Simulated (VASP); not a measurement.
# Neighbours in Pb, shell by shell

Lead (Pb) in the cubic space group Fm3̄m, a = 4.882 Å. The picture shows the structure after relaxing cell and atoms with LDA in VASP.

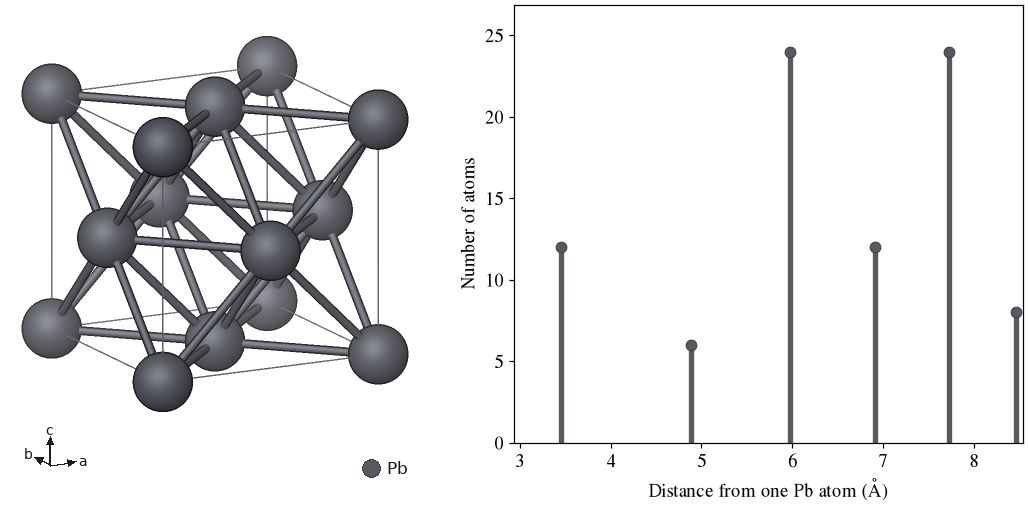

Counting outward from one Pb, the atoms come in shells: 12 Pb at 3.45 Å, 6 Pb at 4.88 Å, 24 Pb at 5.98 Å and 12 Pb at 6.90 Å. Twelve nearest neighbours, six at √2 and 24 at √3 times their distance mark a face-centred cubic lattice. These are the distances at which a pair distribution function of the crystal peaks.

| distance (Å) | element | atoms |
| --- | --- | --- |
| 3.452 | Pb | 12 |
| 4.882 | Pb | 6 |
| 5.979 | Pb | 24 |
| 6.904 | Pb | 12 |
| 7.719 | Pb | 24 |
| 8.456 | Pb | 8 |

Measured cost: 17 s on 4 MPI ranks of AMD EPYC 7R32 (Zen 2), shared host (VASP, cell relaxation, LDA, Pb, 1 atom, k-mesh 16×16×16, cutoff 450 eV).
